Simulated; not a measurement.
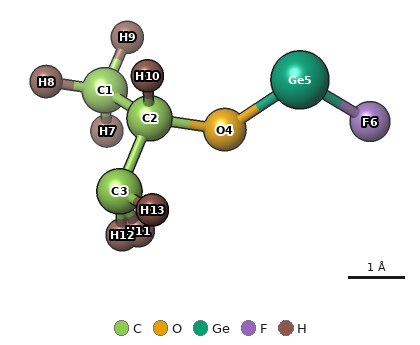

Figure 1. The structure as given in the input (ball-and-stick view, seen at a tilt; atoms are numbered from 1 in the order of the input). Sticks mark near contacts.

**Single-point calculation, with input and output: C3H7FGeO**

The run: single-point calculation of C3H7FGeO. Method and program: RKS B97M-V/def2-TZVPD.

Some settings of this run were made unusual or wrong on purpose. The geometry comes from this level: PBE0-D4/def2-TZVP.

Input
```yaml
crystal:
  periodic: [false, false, false]
  atoms:
    - {symbol: C, position_ang: [-0.831899, -1.039698, 0.701890]}
    - {symbol: C, position_ang: [0.224299, -0.059813, 0.234668]}
    - {symbol: C, position_ang: [1.004882, -0.576681, -0.956010]}
    - {symbol: O, position_ang: [-0.413562, 1.157102, -0.131778]}
    - {symbol: Ge, position_ang: [-0.039965, 2.684172, 0.687712]}
    - {symbol: F, position_ang: [-1.145550, 3.656992, -0.259880]}
    - {symbol: H, position_ang: [-1.554630, -1.218424, -0.097659]}
    - {symbol: H, position_ang: [-0.378228, -1.993278, 0.982196]}
    - {symbol: H, position_ang: [-1.370452, -0.646108, 1.566338]}
    - {symbol: H, position_ang: [0.928393, 0.119368, 1.064767]}
    - {symbol: H, position_ang: [0.331463, -0.441975, -1.750254]}
    - {symbol: H, position_ang: [0.331463, -0.741975, -1.800254]}
    - {symbol: H, position_ang: [1.765924, 0.143619, -1.263109]}
basis:
  gaussian: {orbitals: def2-TZVPD}
hamiltonian: {xc: {name: B97M-V}}
```

Run on 8 threads of Arm Neoverse V1, 23 GiB of memory available, shared host.

Command:
```bash
dft run in.yaml --threads 8 --pin off --events-out ev --progress --plain --max-ram 18278MiB
```

The program's output
```
Functional definition: B97M-V
  name "B97M-V"
  cite "Mardirossian & Head-Gordon, J. Chem. Phys. 142, 074111 (2015) doi:10.1063/1.4907719"
  cite "Becke, J. Chem. Phys. 107, 8554 (1997) doi:10.1063/1.475007"
  cite "Vydrov & Van Voorhis, J. Chem. Phys. 133, 244103 (2010) doi:10.1063/1.3521275"
  # Of w^i u^j: cxij and so on, Table III.
  parameter cx00 = 1.000
  parameter cx01 = 1.308
  parameter cx02 = 1.901
  parameter cx10 = 0.416
  parameter cx11 = 3.070
  parameter css00 = 1.000
  parameter css02 = -1.855
  parameter css10 = -5.668
  parameter css32 = -20.497
  parameter css42 = -20.364
  parameter cos00 = 1.000
  parameter cos01 = 1.573
  parameter cos03 = -6.298
  parameter cos10 = 2.535
  parameter cos32 = -6.427
  parameter b = 6.0
  parameter c = 0.01
  gx(w, u) = cx00 + cx01*u + cx02*u^2 + (cx10 + cx11*u)*w
  gss(w, u) = css00 + css02*u^2 + css10*w + (css32*w^3 + css42*w^4)*u^2
  gos(w, u) = cos00 + cos01*u + cos03*u^3 + cos10*w + cos32*w^3*u^2
  exchange = spin_sum(e_x_unif_s*gx(b97_w, b97_u_x))
  correlation = spin_sum(e_c_pw_mod_same_spin*gss(b97_w, b97_u_same))
      + integral(e_c_pw_mod_opposite_spin*gos(b97_w_opposite, b97_u_opposite)) + vv10(b, c)
1633 factors; their error is unknown
mean field evaluation 1: about -64466.8517 eV, gradient 8.4e1 eV
mean field evaluation 2: about -64379.8755 eV, gradient 2.0e2 eV
mean field evaluation 4: about -64480.6903 eV, gradient 2.3e1 eV
mean field evaluation 8: about -64481.5504 eV, gradient 3.2e-1 eV
mean field evaluation 16: about -64481.5088 eV, gradient 4.0e-3 eV
mean field -64481.50882537 eV, -2369.6517421958 hartree, gradient 8.4e-5 eV, S^2 0.000000; 0 other end points of the search recorded, 0 dependent functions left out
reference -64481.50891454 eV, -2369.6517454729 hartree; 37, 37 occupied and 271, 271 virtual orbitals, 1633 factors
Total energy: -64481.50891454 eV, -2369.6517454729 hartree
```

What the run reported

- outcome: converged
- total energy: −64481.5089 eV
- SCF solution under orbital rotations: stable
- wall time: 12 s (CPU time 87 s)
- peak memory: 0.67 GiB

Diagnosis

The input was spoiled on purpose: two atoms are placed far too close. The program still converged, but the numbers can't be taken as results for the intended system.
